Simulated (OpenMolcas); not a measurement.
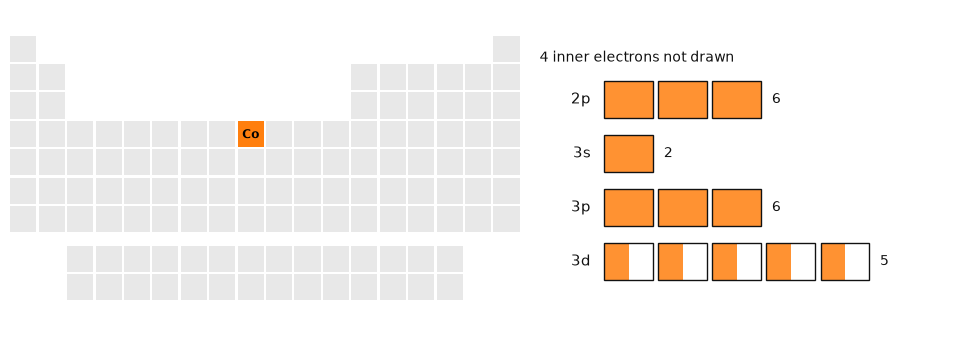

Left, the place of cobalt in the periodic table; right, the outer shells of the leading configuration of the lowest level: a box for each of the 2l + 1 orbitals, shaded by the share of the shell that is filled, with the electron count at the right.

Multiconfigurational calculation: Co⁴⁺ (part 1 of 2)

System: Co⁴⁺, among 6 point charges of −2 e at 1.98 Å, tetragonal octahedron (D4h), axial distortion 1.18, whose field is part of the energies.
Method: state-averaged CASSCF, active space 5 electrons in the shell 3d, basis ANO-RCC-VDZP, DKH2 scalar Hamiltonian, spin-orbit coupling by RASSI with atomic mean-field integrals (OpenMolcas).

**The input**
```
&GATEWAY
Coord
1

Co 0.0 0.0 0.0
Basis=ANO-RCC-VDZP
Group=XYZ
NoMove
AngMom=0.0 0.0 0.0
AMFI
XField
3 Angstrom 0
1.980000 0.000000 0.000000 -2.000000
0.000000 1.980000 0.000000 -2.000000
0.000000 0.000000 2.336400 -2.000000
&SEWARD
&RASSCF
FileOrb=start.orb
Symmetry=1
Spin=6
nActEl=5 0 0
Inactive=3 6
Ras2=5 0
CIRoot=1 1 1
SDav=1
CIMx=300
Iter=120 100
PrWF=0.3
OrbListing=Nothing
MaxOrb=0
>>> COPY $Project.JobIph JOB001
&RASSCF
FileOrb=start.orb
Symmetry=1
Spin=4
nActEl=5 0 0
Inactive=3 6
Ras2=5 0
CIRoot=24 24 1
SDav=24
CIMx=300
Iter=120 100
PrWF=0.3
OrbListing=Nothing
MaxOrb=0
>>> COPY $Project.JobIph JOB002
&RASSCF
FileOrb=start.orb
Symmetry=1
Spin=2
nActEl=5 0 0
Inactive=3 6
Ras2=5 0
CIRoot=75 75 1
SDav=75
CIMx=300
Iter=120 100
PrWF=0.3
OrbListing=Nothing
MaxOrb=0
>>> COPY $Project.JobIph JOB003
&RASSI
NrOfJobIphs=3 1 24 75
1
1 2 3 4 5 6 7 8 9 10 11 12 13 14 15 16 17 18 19 20 21 22 23 24
1 2 3 4 5 6 7 8 9 10 11 12 13 14 15 16 17 18 19 20 21 22 23 24 25 26 27
28 29 30 31 32 33 34 35 36 37 38 39 40 41 42 43 44 45 46 47 48 49 50 51
52 53 54 55 56 57 58 59 60 61 62 63 64 65 66 67 68 69 70 71 72 73 74 75
IphNames
JOB001
JOB002
JOB003
EJob
SpinOrbit
DIPRint=1.0
SOCoupling=1000.0
Subsets=2
Property=9
'ANGMOM' 1 'ANGMOM' 2 'ANGMOM' 3 'MLTPL  1' 1 'MLTPL  1' 2 'MLTPL  1' 3
'AMFI' 1 'AMFI' 2 'AMFI' 3
SOProperty=3
'ANGMOM' 1 'ANGMOM' 2 'ANGMOM' 3
```

The file start.orb holds starting orbitals from an earlier step. A driver script formed the levels outside the program, from RASSI's spin-orbit matrix and the active-space energies, averaged over the components of each term or state.

**The program's output (extracts)**
```
--- SEWARD ---
Basis set label: CO.ANO-RCC...5S4P2D1F.

      Electronic valence basis set:
      ------------------
      Associated Effective Charge  27.000000 au
      Associated Actual Charge     27.000000 au
      Nuclear Model: Point charge

      Shell  nPrim  nBasis  Cartesian Spherical Contaminant
         s      21       5        X
         p      15       4        X
         d      10       2                 X
         f       6       1                 X
                  Relativistic Douglas-Kroll-Hess integrals:
                    - DKH order of Hamiltonian: 2
                    - DKH order of Properties : 0
                  Atomic mean-field integrals
--- RASSCF ---
Wave function specifications:
      -----------------------------

      Number of closed shell electrons          18
      Number of electrons in active shells       5
      Max number of holes in RAS1 space          0
      Max nr of electrons in RAS3 space          0
      Number of inactive orbitals                9
      Number of active orbitals                  5
      Number of secondary orbitals              20
      Spin quantum number                      2.5
      State symmetry                             1
Orbital specifications:
      -----------------------

      Symmetry species                           1   2
                                                ag  au
      Frozen orbitals                            0   0
      Inactive orbitals                          3   6
      Active orbitals                            5   0
      RAS1 orbitals                              0   0
      RAS2 orbitals                              5   0
      RAS3 orbitals                              0   0
      Secondary orbitals                         7  13
      Deleted orbitals                           0   0
      Number of basis functions                 15  19
      Number of CSFs                             1
      Number of root(s) required                 1
      Iter CI   SX   CI       RASSCF       Energy    max ROT     max BLB   max BLB  Level Ln srch  Step   QN
          iter iter root      energy       change     param      element    value   shift minimum  type update
 Nr of preliminary CI iterations:   1
      Total energies have been shifted. Add                -1000.00 au
        1   1    6    1  -399.44545542    0.00E+00   2.28E-01*   5  11 2 -7.25E-01*  0.00   0.00    SX    NO
        2   1    6    1  -400.18301394   -7.38E-01* -2.76E-02    6  12 2  3.26E-01*  0.10   0.00    SX    NO
        3   1    6    1  -400.20910219   -2.61E-02*  2.31E-02    5  11 2 -4.75E-02*  0.00   0.00    SX    NO
        4   1    5    1  -400.21183748   -2.74E-03*  1.04E-02    6  12 2  3.69E-02*  0.04   0.00    SX    NO
        5   1    5    1  -400.21253438   -6.97E-04* -3.55E-03    4  10 2 -1.73E-02*  0.02   0.67    QN   YES
        6   1    4    1  -400.21277045   -2.36E-04* -8.30E-04    6  10 1  4.12E-04*  0.02   1.01    QN   YES
        7   1    4    1  -400.21277051   -6.48E-08* -3.80E-04    6  10 1 -3.73E-04*  0.03   0.54    LS   YES
        8   1    4    1  -400.21277068   -1.63E-07*  1.66E-05    1  10 2  5.45E-05   0.03   1.00    QN   YES
        9   1    3    1  -400.21277068   -3.75E-09  -8.61E-07    6  12 2  6.08E-06   0.03   1.02    QN   YES
      Convergence after  9 iterations
       10   1    3    1  -400.21277068   -1.27E-11  -8.61E-07    6  12 2  6.19E-07   0.03   1.02    QN   YES
      Natural orbitals and occupation numbers for root  1
      sym 1:   1.000000   1.000000   1.000000   1.000000   1.000000
::    RASSCF root number  1 Total energy:  -1400.21277068
--- RASSCF ---
Wave function specifications:
      -----------------------------

      Number of closed shell electrons          18
      Number of electrons in active shells       5
      Max number of holes in RAS1 space          0
      Max nr of electrons in RAS3 space          0
      Number of inactive orbitals                9
      Number of active orbitals                  5
      Number of secondary orbitals              20
      Spin quantum number                      1.5
      State symmetry                             1
Orbital specifications:
      -----------------------

      Symmetry species                           1   2
                                                ag  au
      Frozen orbitals                            0   0
      Inactive orbitals                          3   6
      Active orbitals                            5   0
      RAS1 orbitals                              0   0
      RAS2 orbitals                              5   0
      RAS3 orbitals                              0   0
      Secondary orbitals                         7  13
      Deleted orbitals                           0   0
      Number of basis functions                 15  19
      Number of CSFs                            24
      Number of root(s) required                24
      Iter CI   SX   CI       RASSCF       Energy    max ROT     max BLB   max BLB  Level Ln srch  Step   QN
          iter iter root      energy       change     param      element    value   shift minimum  type update
 Nr of preliminary CI iterations:   1
      Total energies have been shifted. Add                -1000.00 au
        1   1    5    0  -399.96748805    0.00E+00   1.40E-02    4  11 1 -2.53E-02*  0.02   0.00    SX    NO
        2   1    5    0  -399.96861981   -1.13E-03*  4.78E-03    5  10 2 -2.03E-02*  0.00   0.00    SX    NO
        3   1    5    0  -399.96878234   -1.63E-04* -2.78E-03    5  10 2  8.34E-03*  0.01   0.00    SX    NO
        4   1    5    0  -399.96882487   -4.25E-05*  1.42E-03    5  10 2 -4.59E-03*  0.00   0.00    SX    NO
        5   1    5    0  -399.96883635   -1.15E-05*  4.87E-04    5  10 2  2.38E-03*  0.00   0.66    QN   YES
        6   1    4    0  -399.96884075   -4.40E-06*  8.61E-05    6  10 1 -4.24E-05   0.00   1.00    QN   YES
        7   1    4    0  -399.96884076   -1.09E-09   3.71E-05    6  10 1  3.21E-05   0.00   0.57    QN   YES
      Convergence after  7 iterations
        8   1    4    0  -399.96884076   -1.36E-09   3.71E-05    4  12 2 -1.38E-07   0.00   0.57    QN   YES
      Natural orbitals and occupation numbers for root  1
      sym 1:   1.027595   0.621513   0.984790   1.378126   0.987976
      Natural orbitals and occupation numbers for root  2
      sym 1:   1.027595   1.378126   0.987976   0.984790   0.621513
      Natural orbitals and occupation numbers for root  3
      sym 1:   1.489314   1.000000   1.000000   1.000000   0.510686
::    RASSCF root number  1 Total energy:  -1400.02293082
::    RASSCF root number  2 Total energy:  -1400.02293082
::    RASSCF root number  3 Total energy:  -1400.02193479
::    RASSCF root number  4 Total energy:  -1400.02133482
::    RASSCF root number  5 Total energy:  -1400.02125622
::    RASSCF root number  6 Total energy:  -1400.02125622
::    RASSCF root number  7 Total energy:  -1400.02080055
::    RASSCF root number  8 Total energy:  -1400.02059075
::    RASSCF root number  9 Total energy:  -1400.01930007
::    RASSCF root number 10 Total energy:  -1399.99269313
::    RASSCF root number 11 Total energy:  -1399.99269313
::    RASSCF root number 12 Total energy:  -1399.98708895
::    RASSCF root number 13 Total energy:  -1399.97622201
::    RASSCF root number 14 Total energy:  -1399.97515602
::    RASSCF root number 15 Total energy:  -1399.97232901
::    RASSCF root number 16 Total energy:  -1399.97155405
::    RASSCF root number 17 Total energy:  -1399.97155405
::    RASSCF root number 18 Total energy:  -1399.89114913
::    RASSCF root number 19 Total energy:  -1399.89032702
::    RASSCF root number 20 Total energy:  -1399.89032702
::    RASSCF root number 21 Total energy:  -1399.88981852
::    RASSCF root number 22 Total energy:  -1399.88663329
::    RASSCF root number 23 Total energy:  -1399.88663329
::    RASSCF root number 24 Total energy:  -1399.88566452
--- RASSCF ---
Wave function specifications:
      -----------------------------

      Number of closed shell electrons          18
      Number of electrons in active shells       5
      Max number of holes in RAS1 space          0
      Max nr of electrons in RAS3 space          0
      Number of inactive orbitals                9
      Number of active orbitals                  5
      Number of secondary orbitals              20
      Spin quantum number                      0.5
      State symmetry                             1
Orbital specifications:
      -----------------------

      Symmetry species                           1   2
                                                ag  au
      Frozen orbitals                            0   0
      Inactive orbitals                          3   6
      Active orbitals                            5   0
      RAS1 orbitals                              0   0
      RAS2 orbitals                              5   0
      RAS3 orbitals                              0   0
      Secondary orbitals                         7  13
      Deleted orbitals                           0   0
      Number of basis functions                 15  19
      Number of CSFs                            75
      Number of root(s) required                75
      Iter CI   SX   CI       RASSCF       Energy    max ROT     max BLB   max BLB  Level Ln srch  Step   QN
          iter iter root      energy       change     param      element    value   shift minimum  type update
 Nr of preliminary CI iterations:   1
      Total energies have been shifted. Add                -1000.00 au
        1   1    5    0  -399.82330064    0.00E+00   6.73E-03    8  15 1 -1.29E-02*  0.00   0.00    SX    NO
        2   1    5    0  -399.82371244   -4.12E-04* -2.30E-03    6  11 2 -1.25E-02*  0.00   0.00    SX    NO
        3   1    5    0  -399.82377453   -6.21E-05* -1.34E-03    6  11 2  5.20E-03*  0.00   0.00    SX    NO
        4   1    5    0  -399.82379077   -1.62E-05* -6.84E-04    6  11 2 -2.87E-03*  0.00   0.00    SX    NO
        5   1    4    0  -399.82379522   -4.45E-06*  2.35E-04    6  11 2  1.48E-03*  0.00   0.66    QN   YES
        6   1    3    0  -399.82379690   -1.68E-06*  1.75E-05    6  10 1 -8.78E-06   0.00   1.00    QN   YES
        7   1    3    0  -399.82379690   -1.13E-10   6.81E-06    6  10 1  5.56E-06   0.00   0.62    QN   YES
      Convergence after  7 iterations
        8   1    3    0  -399.82379690   -7.19E-11   6.81E-06    4  12 2 -5.38E-08   0.00   0.62    QN   YES
      Natural orbitals and occupation numbers for root  1
      sym 1:   1.262477   1.262477   0.738442   1.060919   0.675686
      Natural orbitals and occupation numbers for root  2
      sym 1:   1.143055   1.189967   0.660623   1.123584   0.882771
      Natural orbitals and occupation numbers for root  3
      sym 1:   1.189967   1.123584   0.882771   1.143055   0.660623
::    RASSCF root number  1 Total energy:  -1399.94166060
::    RASSCF root number  2 Total energy:  -1399.94103239
::    RASSCF root number  3 Total energy:  -1399.94103239
::    RASSCF root number  4 Total energy:  -1399.94013072
::    RASSCF root number  5 Total energy:  -1399.93996668
::    RASSCF root number  6 Total energy:  -1399.93973681
::    RASSCF root number  7 Total energy:  -1399.93973681
::    RASSCF root number  8 Total energy:  -1399.93966363
::    RASSCF root number  9 Total energy:  -1399.93925257
::    RASSCF root number 10 Total energy:  -1399.93905513
::    RASSCF root number 11 Total energy:  -1399.93895918
::    RASSCF root number 12 Total energy:  -1399.93895918
::    RASSCF root number 13 Total energy:  -1399.93854456
::    RASSCF root number 14 Total energy:  -1399.91004712
::    RASSCF root number 15 Total energy:  -1399.90619471
::    RASSCF root number 16 Total energy:  -1399.90619471
::    RASSCF root number 17 Total energy:  -1399.90320432
::    RASSCF root number 18 Total energy:  -1399.90288319
::    RASSCF root number 19 Total energy:  -1399.89668645
::    RASSCF root number 20 Total energy:  -1399.89657495
::    RASSCF root number 21 Total energy:  -1399.89657495
::    RASSCF root number 22 Total energy:  -1399.89484084
::    RASSCF root number 23 Total energy:  -1399.89484084
::    RASSCF root number 24 Total energy:  -1399.89419453
::    RASSCF root number 25 Total energy:  -1399.88777881
::    RASSCF root number 26 Total energy:  -1399.88218004
::    RASSCF root number 27 Total energy:  -1399.88141148
::    RASSCF root number 28 Total energy:  -1399.88141148
::    RASSCF root number 29 Total energy:  -1399.87990771
::    RASSCF root number 30 Total energy:  -1399.87901564
```

(Continued in part 2.) Outcome of the run: converged.

Run time: the OpenMolcas run behind this took 17 s on one thread (processor not recorded).
